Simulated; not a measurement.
# Gd2In: parallel and opposed starts

Aim: find out whether Gd2In carries moments, and which collinear order costs least.

Program: an electronic-structure code. Level of theory: PBEsol with U = 6 eV on Gd f; plane-wave spin-polarised DFT, collinear, default PAW files, self-consistent single point. Results are calculated unless marked as measured.

### Step 1. The starting structure

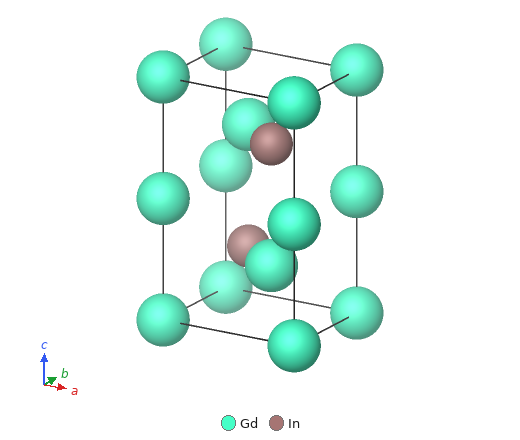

The cell as given, slightly off an axis (gadolinium teal, indium brown). Some periodic images of atoms are drawn too.

Coordinates:

```cif
data_structure
_symmetry_space_group_name_H-M 'P6_3/mmc'
_symmetry_Int_Tables_number 194
_cell_length_a 5.4130
_cell_length_b 5.4130
_cell_length_c 6.7560
_cell_angle_alpha 90.000
_cell_angle_beta 90.000
_cell_angle_gamma 120.000
_cell_volume 171.43
loop_
_atom_site_label
_atom_site_type_symbol
_atom_site_symmetry_multiplicity
_atom_site_Wyckoff_symbol
_atom_site_fract_x
_atom_site_fract_y
_atom_site_fract_z
_atom_site_occupancy
Gd1 Gd 2 d 0.33333 0.66667 0.75000 1
Gd2 Gd 2 a 0.00000 0.00000 0.00000 1
In1 In 2 c 0.33333 0.66667 0.25000 1
```

### Step 2. Order 1, typed as ferro ++++

The density is converged from the given moments; the state reached depends on that start.

All moments start parallel, the simplest order.

File input.yaml:

```yaml
crystal:
  lattice:
    - [5.413, 0.0, 0.0]
    - [-2.7065, 4.6877955107, 0.0]
    - [0.0, 0.0, 6.756]
  atoms:
    - { symbol: Gd, position: [0.3333333333, 0.6666666667, 0.75], spin: 7.0 }
    - { symbol: Gd, position: [0.6666666667, 0.3333333333, 0.25], spin: 7.0 }
    - { symbol: Gd, position: [0.0, 0.0, 0.0], spin: 7.0 }
    - { symbol: Gd, position: [0.0, 0.0, 0.5], spin: 7.0 }
    - { symbol: In, position: [0.3333333333, 0.6666666667, 0.25] }
    - { symbol: In, position: [0.6666666667, 0.3333333333, 0.75] }
magnetization:
  spin_polarized: true
kpoints:
  mp_grid: { grid: [8, 8, 6] }
hamiltonian:
  xc: pbesol
  hubbard:
    sites: [{ species: Gd, l: f, u_eff: 6.0 }]
    projectors: ortho-atomic
scf:
  occupations: { method: fermi_dirac, width: 0.05 }
  lower_state_search: "off"
checkpoint:
  write: ground.run
  compress: false
  write_wavefunctions: false
  write_every: 100000
```

The run is started by

```bash
dft run input.yaml --threads 4 --pin off --max-ram 8192MiB --backend cpu --events-out ev --progress --plain --runs-dir out
```

Numbers of over 12 decimals in the logs are rounded to 6 here.

What it wrote:

```text
Engine: dft, x86_64-unknown-linux-gnu
Pseudopotentials: kind: paw
Pseudopotential: Gd, paw, valence charge 18, recommended cutoff 420 eV (normal), Gd.paw
Pseudopotential: In, paw, valence charge 13, recommended cutoff 420 eV (normal), In.paw
Functional definition: PBEsol
  exchange = pbesol_x
  correlation = pbesol_c
Crystal: 6 atoms, lattice volume = 171.434 Å³
Basis set: ecut = 420 eV, 3389 PW (Γ)
Bands: 76, of which v1, the nominal top of the filled ones, is band 49 counted from 1 (48 counted from 0)
Symmetry: 24 space group operations
Space group: P63/mmc (ITA 194), of the structure as read, at distance tolerance 5.6e-5 Å
Magnetic group: BNS 194.263 (UNI 1493), of the structure as read, at distance tolerance 5.6e-5 Å
k-points: 40 of 384
Non-local potential: Gd, projectors of the file, l = 0: 3, l = 1: 2, l = 2: 2, l = 3: 3
Non-local potential: In, projectors of the file, l = 0: 2, l = 1: 2, l = 2: 2, l = 3: 2
PAW form: soft (Blöchl's): semilocal exchange-correlation on the pseudo side does not see the compensation charge
PAW frozen core: Gd, regenerated for the run's functional, and the local potential with it (the file was generated under x = pbe(κ = 0.804, μ = 0.219515), c = pbe(β = 0.066725))
PAW frozen core: In, regenerated for the run's functional, and the local potential with it (the file was generated under x = pbe(κ = 0.804, μ = 0.219515), c = pbe(β = 0.066725))
PAW one-centre angular grid: Gd, 590 points (default); XC on 64 Gauss nodes
PAW one-centre angular grid: In, 590 points (default); XC on 64 Gauss nodes
Initial density: superposition of atomic densities (chi_scale 0.1, normalization cell, long waves kept (reshape's long-wave potential 0.00 eV rms))
Starting moments: Σ|m| = 28 μB on 4 of 6 sites
Initial wavefunctions: pseudopotential atomic-orbital guess
Functional: x = pbesol(κ = 0.804, μ = 0.123457), c = pbesol(β = 0.046)
SCF iter   1: F=—  HF=-47954.682217 eV  |F-HF|=—  |Δ(HF+E_count)|=         —  Δρ=2.60e-1 (↑2.16e-1 ↓2.60e-1)  dr2=4.94e0  dr2_m=8.87e1  M=32.748 μB ∫|m|=32.780 μB  β_m=1.00  ethr=3.10e-3  ⟨swp⟩=5.8  Hψ=20596  notcnv=0  defer=7
preconditioner: auto → Kerker (q_TF=auto, 2.485 Å⁻¹)  [metal: Δε(μ)=0.003 eV  Ē_g=13.305 eV  σ=0.050 eV  W_gap=0.01  n_scr=40 (ndim 8)  ℏωp=26.9 eV  f_vac=0.000  D(μ)=7.72/eV (n_scr^D=72)]
spin=Collinear: Kerker preconditioning applied to the charge; magnetization (m = ρ↑ − ρ↓) channel mixes plain (no charge-response kernel on spin).
SCF iter   2: F=—  HF=-47937.896695 eV  |F-HF|=—  |Δ(HF+E_count)|=    1.68e1  Δρ=3.31e-2 (↑1.17e-2 ↓3.31e-2)  dr2=2.14e0  dr2_m=4.76e-1  M=31.733 μB ∫|m|=31.834 μB  β_m=0.30  ethr=3.10e-3  ⟨swp⟩=2.5  Hψ=13934  notcnv=0  defer=447
SCF iter   3: F=—  HF=-47952.963475 eV  |F-HF|=—  |Δ(HF+E_count)|=    1.51e1  Δρ=1.67e-2 (↑1.67e-2 ↓1.64e-2)  dr2=1.25e-1  dr2_m=3.89e-1  M=31.278 μB ∫|m|=31.436 μB  β_m=0.30  ethr=2.19e-3  ⟨swp⟩=2.6  Hψ=12436  notcnv=0  defer=455
SCF iter   4: F=—  HF=-47959.053221 eV  |F-HF|=—  |Δ(HF+E_count)|=    6.09e0  Δρ=1.02e-2 (↑1.02e-2 ↓1.02e-2)  dr2=5.21e-2  dr2_m=1.53e-1  M=31.016 μB ∫|m|=31.208 μB  β_m=0.30  ethr=1.28e-4  ⟨swp⟩=3.5  Hψ=15446  notcnv=0  defer=448
SCF iter   5: F=—  HF=-47961.942334 eV  |F-HF|=—  |Δ(HF+E_count)|=    2.89e0  Δρ=7.50e-3 (↑7.50e-3 ↓6.24e-3)  dr2=2.75e-2  dr2_m=7.11e-2  M=30.862 μB ∫|m|=31.074 μB  β_m=0.30  ethr=5.31e-5  ⟨swp⟩=3.2  Hψ=13462  notcnv=0  defer=445
SCF iter   6: F=—  HF=-47963.306161 eV  |F-HF|=—  |Δ(HF+E_count)|=    1.36e0  Δρ=6.00e-3 (↑6.00e-3 ↓3.92e-3)  dr2=6.94e-3  dr2_m=3.76e-2  M=30.811 μB ∫|m|=31.025 μB  β_m=0.30  ethr=2.81e-5  ⟨swp⟩=3.0  Hψ=11846  notcnv=0  defer=445
SCF iter   7: F=—  HF=-47963.990559 eV  |F-HF|=—  |Δ(HF+E_count)|=   6.84e-1  Δρ=3.91e-3 (↑3.91e-3 ↓2.72e-3)  dr2=3.85e-3  dr2_m=1.65e-2  M=30.742 μB ∫|m|=30.962 μB  β_m=0.30  ethr=7.08e-6  ⟨swp⟩=2.7  Hψ=12688  notcnv=0  defer=443
SCF iter   8: F=—  HF=-47964.331180 eV  |F-HF|=—  |Δ(HF+E_count)|=   3.41e-1  Δρ=2.46e-3 (↑1.72e-3 ↓2.46e-3)  dr2=1.91e-3  dr2_m=6.43e-3  M=30.699 μB ∫|m|=30.921 μB  β_m=0.30  ethr=3.93e-6  ⟨swp⟩=3.0  Hψ=12582  notcnv=0  defer=443
SCF iter   9: F=—  HF=-47964.502476 eV  |F-HF|=—  |Δ(HF+E_count)|=   1.71e-1  Δρ=1.84e-3 (↑1.84e-3 ↓1.59e-3)  dr2=4.55e-4  dr2_m=4.55e-3  M=30.658 μB ∫|m|=30.885 μB  β_m=0.30  ethr=1.95e-6  ⟨swp⟩=2.2  Hψ=11255  notcnv=0  defer=442
Mixer restart at iter 9: flushing history
spin-set hold released at iteration 9 (site moments contracting): the magnetisation degrees of freedom join the quasi-Newton model from the next iteration; the mixer history was flushed
SCF iter  10: F=—  HF=-47964.586879 eV  |F-HF|=—  |Δ(HF+E_count)|=   8.44e-2  Δρ=1.28e-3 (↑1.28e-3 ↓1.13e-3)  dr2=3.91e-4  dr2_m=2.24e-3  M=30.627 μB ∫|m|=30.857 μB  β_m=0.65  ethr=4.65e-7  ⟨swp⟩=2.5  Hψ=11527  notcnv=0  defer=442
SCF iter  11: F=—  HF=-47964.672012 eV  |F-HF|=—  |Δ(HF+E_count)|=   8.51e-2  Δρ=3.45e-4 (↑3.45e-4 ↓2.22e-4)  dr2=2.40e-4  dr2_m=1.09e-4  M=30.544 μB ∫|m|=30.780 μB  β_m=0.82  ethr=3.99e-7  ⟨swp⟩=2.9  Hψ=12908  notcnv=0  defer=442
SCF iter  12: F=—  HF=-47964.672107 eV  |F-HF|=—  |Δ(HF+E_count)|=   9.56e-5  Δρ=9.84e-5 (↑9.84e-5 ↓7.48e-5)  dr2=5.26e-5  dr2_m=6.99e-6  M=30.536 μB ∫|m|=30.772 μB  β_m=0.91  ethr=2.45e-7  ⟨swp⟩=2.0  Hψ=6983  notcnv=0  defer=442
SCF iter  13: F=—  HF=-47964.672325 eV  |F-HF|=—  |Δ(HF+E_count)|=   2.18e-4  Δρ=2.28e-5 (↑2.28e-5 ↓1.90e-5)  dr2=4.53e-6  dr2_m=9.91e-8  M=30.532 μB ∫|m|=30.767 μB  β_m=0.84  ethr=5.37e-8  ⟨swp⟩=2.0  Hψ=7812  notcnv=0  defer=442
SCF iter  14: F=—  HF=-47964.672323 eV  |F-HF|=—  |Δ(HF+E_count)|=   2.11e-6  Δρ=1.94e-5 (↑1.94e-5 ↓1.07e-5)  dr2=1.05e-6  dr2_m=1.39e-7  M=30.533 μB ∫|m|=30.767 μB  β_m=0.85  ethr=4.62e-9  ⟨swp⟩=2.0  Hψ=9631  notcnv=0  defer=442
SCF iter  15: F=-47964.672323 eV  HF=-47964.672323 eV  |F-HF|=1.23e-8  |Δ(HF+E_count)|=   1.85e-7  Δρ=3.90e-6 (↑3.90e-6 ↓3.74e-6)  dr2=8.08e-8  dr2_m=6.68e-9  M=30.533 μB ∫|m|=30.767 μB  ethr=1.02e-10  ⟨swp⟩=2.3  Hψ=17909  notcnv=0
SCF 1 converged in 15 iterations: F = -47964.672323 eV  dr2 = 8.08e-8
  greatest PAW one-centre occupation: 0.999 electrons in one spin orbital (limit 2), on the Gd atom at site 3 (counted from 0), in its partial waves of l = 0
SCF converged after 15 iterations
Magnetization: 30.5328 μB (64.2664 up, 33.7336 down)
Absolute magnetization: 30.7658 μB (∫|ρ↑−ρ↓|, with the PAW one-centre terms)
Spin contamination: 0.0721 ħ² per cell (⟨S²⟩ above its minimum at these occupations)
Per-site moments (μB) at R_I (Å): [(7.252168, 1.289144), (7.252168, 1.289144), (7.449098, 1.393425), (7.449098, 1.393425), (-0.044716, 1.289144), (-0.044716, 1.289144)]
Free energy (F): -47964.672323 eV
Harris-Foulkes:  -47964.672323 eV  (|F-HF|=1.23e-8)
Internal energy: -47964.625700 eV  (E = F + TS)
E sigma→0 (E₀):  -47964.649011 eV
Entropy (-TS):   -0.046623 eV (-7.770 meV/atom)
Fermi energy:    12.392917 eV
--- Per-component energies (eV) ---
  E_band       = -195.465146
  E_kinetic    = 2111.039147
  E_local      = -10247.994574  (includes V_loc(G=0)·N_el)
  E_nonlocal   = 1883.445263
  E_hartree    = 4186.910002
  E_xc         = -1359.133314
  E_vxc        = -1216.564385  (∫ρ·V_xc dr)
  E_hubbard    = 0.219955  (on-site DFT+U / exact-exchange correction)
  E_vhub       = -83.614383  (the Hubbard potential's part of the band-sum identity)
  E_paw        = -33545.005957  (= ΣΔE_a)
  E_vpaw       = -1015.590450  (= ΣTr[D̂ρ^β])
  E_aug_tail   = 0.000051  (compensation charges beyond the density's cutoff)
  E_ewald      = -10997.222761
  E_core_change = 3.116488  (= ΣΔE_core)
  E_smearing   = -0.046623  (= −TS)
  E_closure    = -0.000000  (closes the sum)
  Σ components = -47964.672323   (vs F -47964.672323, Δ=0.00e0)
Occupation matrices written to <dir>
```

The job ended after 31 s (4 threads of Intel Xeon Platinum 8259CL at 2.50GHz (Skylake/Cascade Lake), shared host; peak memory 1.3 GiB).

The column dr2 measures how far the density is from self-consistency, as an energy; F and HF (Harris–Foulkes) agree once it is small.

Site moment by atom:

| atom | site moment (μB) |
| --- | --- |
| Gd1 | 7.25 |
| Gd2 | 7.25 |
| Gd3 | 7.45 |
| Gd4 | 7.45 |
| In5 | -0.04 |
| In6 | -0.04 |

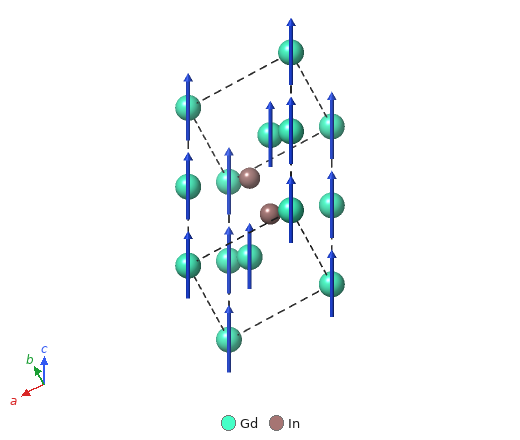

Site moment as arrows, the longest 7.45 μB. Up and down stand for the sign. Arrows give size and sign along the axis of quantisation, drawn up and down the page. Some periodic images of atoms are drawn too.

The run ends ferromagnetic, with moments up to 7.45 μB.

### Step 3. Order 2, typed as antiferro +−+−

Opposed moments come next; the k mesh has the same density, so that energies compare.

input.yaml, the sections that differ from step 2:

```yaml
crystal:
  lattice:
    - [5.413, 0.0, 0.0]
    - [-2.7065, 4.6877955107, 0.0]
    - [0.0, 0.0, 6.756]
  atoms:
    - { symbol: Gd, position: [0.3333333333, 0.6666666667, 0.75], spin: 7.0 }
    - { symbol: Gd, position: [0.6666666667, 0.3333333333, 0.25], spin: -7.0 }
    - { symbol: Gd, position: [0.0, 0.0, 0.0], spin: 7.0 }
    - { symbol: Gd, position: [0.0, 0.0, 0.5], spin: -7.0 }
    - { symbol: In, position: [0.3333333333, 0.6666666667, 0.25] }
    - { symbol: In, position: [0.6666666667, 0.3333333333, 0.75] }
output:
  write_density: true
  write_potential: true
  elf: true
  volumetric_format: npy
# magnetization, kpoints, hamiltonian, scf, checkpoint: as in step 2
```

What it wrote:

```text
[...]
Crystal: 6 atoms, lattice volume = 171.434 Å³
Basis set: ecut = 420 eV, 3389 PW (Γ)
Bands: 76, of which v1, the nominal top of the filled ones, is band 49 counted from 1 (48 counted from 0)
Symmetry: 6 space group operations
[...]
k-points: 50 of 384 (time reversal used)
[...]
Starting moments: Σ|m| = 28 μB on 4 of 6 sites
Starting magnetic order: altermagnet, g-wave, bulk spin-momentum locking; spin-degenerate planes through Γ normal to [0 0 1], [1 -1 0], [1 2 0], [2 1 0] of the run's lattice
[...]
SCF iter   1: F=—  HF=-47954.665442 eV  |F-HF|=—  |Δ(HF+E_count)|=         —  Δρ=2.39e-1 (↑2.39e-1 ↓2.39e-1)  dr2=4.70e0  dr2_m=8.88e1  M=0.000 μB ∫|m|=31.212 μB  β_m=1.00  ethr=3.10e-3  ⟨swp⟩=5.5  Hψ=27354  notcnv=0  defer=64
[...]
SCF iter  17: F=-47964.464730 eV  HF=-47964.464730 eV  |F-HF|=1.59e-8  |Δ(HF+E_count)|=   4.05e-7  Δρ=2.93e-6 (↑2.93e-6 ↓2.93e-6)  dr2=6.04e-8  dr2_m=5.38e-9  M=-0.000 μB ∫|m|=30.069 μB  ethr=1.02e-10  ⟨swp⟩=11.2  Hψ=45579  notcnv=0
SCF 1 converged in 17 iterations: F = -47964.464730 eV  dr2 = 6.04e-8
[...]
SCF converged after 17 iterations
Magnetization: -0.0000 μB (49.0000 up, 49.0000 down)
Absolute magnetization: 30.0733 μB (∫|ρ↑−ρ↓|, with the PAW one-centre terms)
[...]
Per-site moments (μB) at R_I (Å): [(7.189969, 1.289144), (-7.189969, 1.289144), (7.346223, 1.393425), (-7.346223, 1.393425), (0.00415359, 1.289144), (-0.00415361, 1.289144)]
Free energy (F): -47964.464730 eV
[...]
Internal energy: -47964.391513 eV  (E = F + TS)
E sigma→0 (E₀):  -47964.428121 eV
Entropy (-TS):   -0.073218 eV (-12.203 meV/atom)
Fermi energy:    12.488687 eV
[...]
--- Band table (eV; the first three rows and the last of 100) ---
  k-point 0 ↑: bands = [... 45 lower, 11.5554, 11.9276, 11.9276, 12.0340, 12.0340, 12.7841, 12.7841, 14.5450, ... 23 higher]
  k-point 1 ↑: bands = [... 45 lower, 11.6101, 11.6101, 11.7138, 12.2599, 12.2599, 12.8375, 12.8375, 13.8394, ... 23 higher]
  k-point 2 ↑: bands = [... 45 lower, 11.2639, 11.2639, 11.8407, 12.3641, 12.3641, 12.9597, 12.9597, 13.1392, ... 23 higher]
  k-point 49 ↓: bands = [... 45 lower, 11.0026, 11.5009, 11.7212, 12.7727, 12.9239, 13.0977, 13.2761, 13.5548, ... 23 higher]
Occupation matrices written to <dir>
```

Wall time 68 s (4 threads); peak memory 1.5 GiB.

Site moment by atom:

| atom | site moment (μB) |
| --- | --- |
| Gd1 | 7.19 |
| Gd2 | -7.19 |
| Gd3 | 7.35 |
| Gd4 | -7.35 |
| In5 | 0.00 |
| In6 | 0.00 |

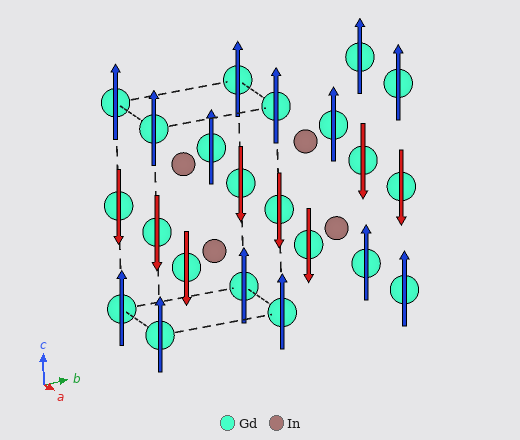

Site moment as arrows, the longest 7.35 μB. Up and down stand for the sign. Arrows give size and sign along the axis of quantisation, drawn up and down the page. The two directions have two colours. 1×2×1 cells are drawn. Some periodic images of atoms are drawn too.

The run ends antiferromagnetic, with moments up to 7.35 μB, 34.6 meV an atom above the first run in free energy.

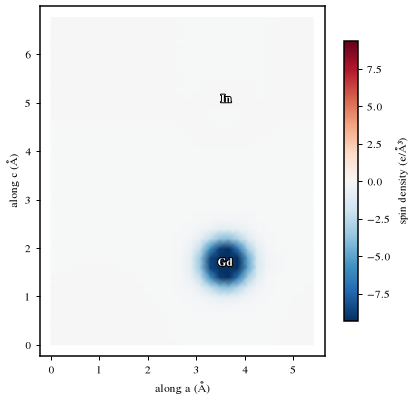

Spin density in the ac plane at fractional y = 0.333, with atoms of Gd and In within 0.2 Å of it.

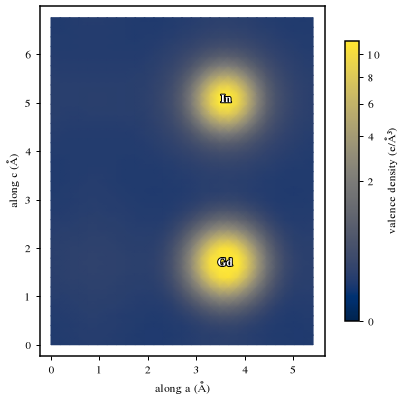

Valence density in the ac plane at fractional y = 0.333, with atoms of Gd and In within 0.2 Å of it. It is the smooth field of the valence electrons, not physical close to the nuclei. The colour scale is stretched toward low values.

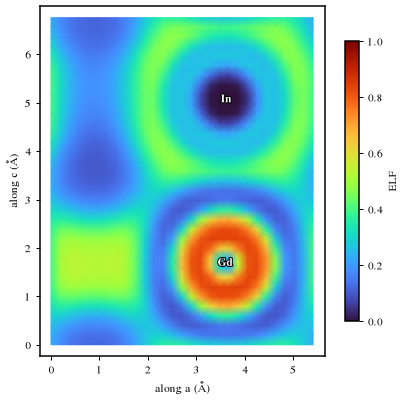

ELF in the ac plane at fractional y = 0.333, with atoms of Gd and In within 0.2 Å of it. It is the smooth field of the valence electrons, not physical close to the nuclei.

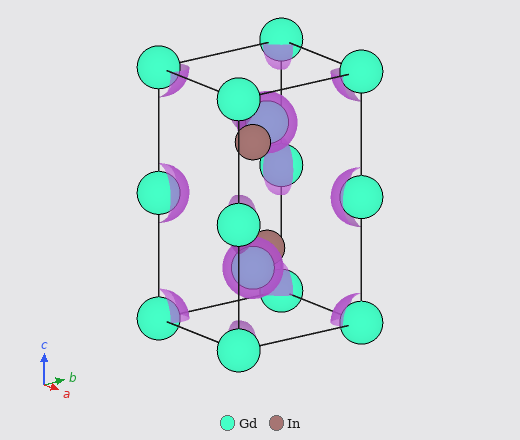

Surface of ELF = 0.76.

### Step 4. Order 3, typed as antiferro ++−−

The density is converged from the given moments; the state reached depends on that start.

input.yaml, the sections that differ from step 3:

```yaml
crystal:
  lattice:
    - [5.413, 0.0, 0.0]
    - [-2.7065, 4.6877955107, 0.0]
    - [0.0, 0.0, 6.756]
  atoms:
    - { symbol: Gd, position: [0.3333333333, 0.6666666667, 0.75], spin: 7.0 }
    - { symbol: Gd, position: [0.6666666667, 0.3333333333, 0.25], spin: 7.0 }
    - { symbol: Gd, position: [0.0, 0.0, 0.0], spin: -7.0 }
    - { symbol: Gd, position: [0.0, 0.0, 0.5], spin: -7.0 }
    - { symbol: In, position: [0.3333333333, 0.6666666667, 0.25] }
    - { symbol: In, position: [0.6666666667, 0.3333333333, 0.75] }
# magnetization, kpoints, hamiltonian, scf, checkpoint: as in step 3
# output: removed
```

What it wrote:

```text
[...]
Crystal: 6 atoms, lattice volume = 171.434 Å³
Basis set: ecut = 420 eV, 3389 PW (Γ)
Bands: 76, of which v1, the nominal top of the filled ones, is band 49 counted from 1 (48 counted from 0)
Symmetry: 24 space group operations
[...]
k-points: 40 of 384
[...]
Starting moments: Σ|m| = 28 μB on 4 of 6 sites
[...]
Per-site moments (μB) at R_I (Å): [(7.062649, 1.289144), (7.062649, 1.289144), (-7.411550, 1.393425), (-7.411550, 1.393425), (0.00974973, 1.289144), (0.00974973, 1.289144)]
Free energy (F): -47964.389912 eV
[...]
Internal energy: -47964.332450 eV  (E = F + TS)
E sigma→0 (E₀):  -47964.361181 eV
Entropy (-TS):   -0.057462 eV (-9.577 meV/atom)
Fermi energy:    12.557412 eV
[...]
Occupation matrices written to <dir>
[key lines of the parts left out:]
SCF converged after 19 iterations
Magnetization: -1.1663 μB (48.4169 up, 49.5831 down)
```

Run time: 38 s. Hardware: 4 threads; peak memory 1.4 GiB.

Site moment by atom:

| atom | site moment (μB) |
| --- | --- |
| Gd1 | 7.06 |
| Gd2 | 7.06 |
| Gd3 | -7.41 |
| Gd4 | -7.41 |
| In5 | 0.01 |
| In6 | 0.01 |

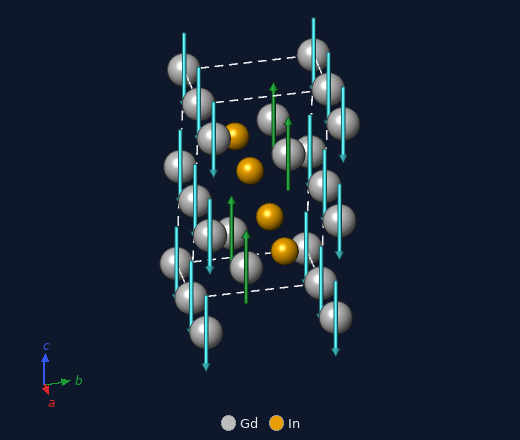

Site moment as arrows, the longest 7.41 μB. Up and down stand for the sign. Arrows give size and sign along the axis of quantisation, drawn up and down the page. The two directions have two colours. 2×1×1 cells are drawn. Some periodic images of atoms are drawn too.

The run ends ferrimagnetic, with moments up to 7.41 μB, 47.1 meV an atom above the first run in free energy.

(Continued in part 2 of 2.)

[Logs and program files are shortened in this print: banners, set-up blocks, solver, clock and traceback lines can be left out without a mark of their own.]

[Logs are printed without paths, hosts, clocks, repeated set-up lines and the standing remarks that a program may print on its own settings, such as how far it seeks lower states.]

[Hosts, paths, dates, database ids (printed as entryN), source tags and the programs' standing remarks are cut or masked in the printed files.]

[Where a cell is said to come from a database of computed structures, the database is the Materials Project.]
